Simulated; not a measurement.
# AlP (F-43m): optical mode 2 T2, moving along [110] against strain, fitted and tested on a withheld row

The database entry behind the starting cell differs from later determinations by our own check (0.1 to 0.3 % short, probably kX units), so it need not match the best structure at ambient conditions.

System: AlP (F-43m), 1 Al and 1 P in the cell. From the study “AlP (F-43m) under uniaxial strain along [110]”.

Method: DFT LDA, scalar-relativistic, plane waves, PAW; PAW set soft_1. Settings shared by all rows: cutoff 420 eV. These are harmonic frequencies at zero temperature: anharmonic shifts, linewidths and thermal expansion are left out. The PAW files were made for PBE; the program adapts parts of them to the functional of the run, but their partial waves stay those of PBE, an approximation that was not tested in this session. Only the zone centre was solved, so an instability at another wavevector cannot show here.

Without the LO-TO term; optical modes are counted from below at rest and tracked from member to member by their patterns, and modes that stay within 0.3 cm⁻¹ of each other stand once; labels, where given, are those at rest; the edges not held and the atoms are relaxed in each cell.

Computed values, one withheld:

| strain (%) | optical mode 2 T2, moving along [110] (cm⁻¹) |
| --- | --- |
| -4 | ? |
| -3 | 447.33 |
| -2 | 445.43 |
| -1 | 443.05 |
| 0 | 440.13 |
| 1 | 436.76 |
| 2 | 432.96 |
| 3 | 428.69 |
| 4 | 423.96 |

Q: Fit the rows given and predict the optical mode 2 T2, moving along [110] at strain = -4 %.

**Law.** A mode that keeps its pattern shifts smoothly with strain, linearly at first; a cubic holds the slope and its change. In symbols, ω = c0 + c1 x + c2 x² + c3 x³, x in %, with optical mode 2 T2, moving along [110] in cm⁻¹.

**Fit.** Least squares on 8 rows gives c0 = 440.141, c1 = -3.1285, c2 = -0.23733 and c3 = 0.0021465.

| strain (%) | computed | fit | computed − fit |
| --- | --- | --- | --- |
| -3 | 447.33 | 447.333 | -0.003 |
| -2 | 445.43 | 445.432 | -0.002 |
| -1 | 443.05 | 443.030 | 0.020 |
| 0 | 440.13 | 440.141 | -0.011 |
| 1 | 436.76 | 436.777 | -0.017 |
| 2 | 432.96 | 432.952 | 0.008 |
| 3 | 428.69 | 428.677 | 0.013 |
| 4 | 423.96 | 423.967 | -0.007 |

At zero strain the mode shifts by -3.13 cm⁻¹, or -0.711 %, for each percent of strain.

**Prediction.** At strain = -4 % the law predicts 448.720 cm⁻¹. The computed value is 448.75 cm⁻¹, 0.030 above the prediction (under 0.1 % of it). The row lies beyond the fitted rows, so this is an extrapolation. The miss is 2.5 times the rms residual of the fit, 0.012.

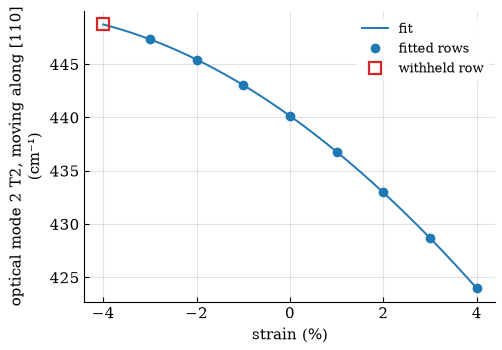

The rows, the fitted law and the withheld row.

Wall times in the study that this comes from, which may hold more runs than are used here (LDA, AlP, 2 atoms, cutoff 420 eV), all on 4 threads of Arm Neoverse V2, shared host:

| run | k-mesh | runs | wall time |
| --- | --- | --- | --- |
| cell relaxation | 8×8×8 | 1 | 1.4 s |
| cell relaxation | 12×12×12 | 9 | 1.8 to 12 s each |
| DFPT phonons | 12×12×12 | 9 | 13 to 16 s each |

[Hosts, paths, dates, database ids (printed as entryN), source tags and the programs' standing remarks are cut or masked in the printed files.]
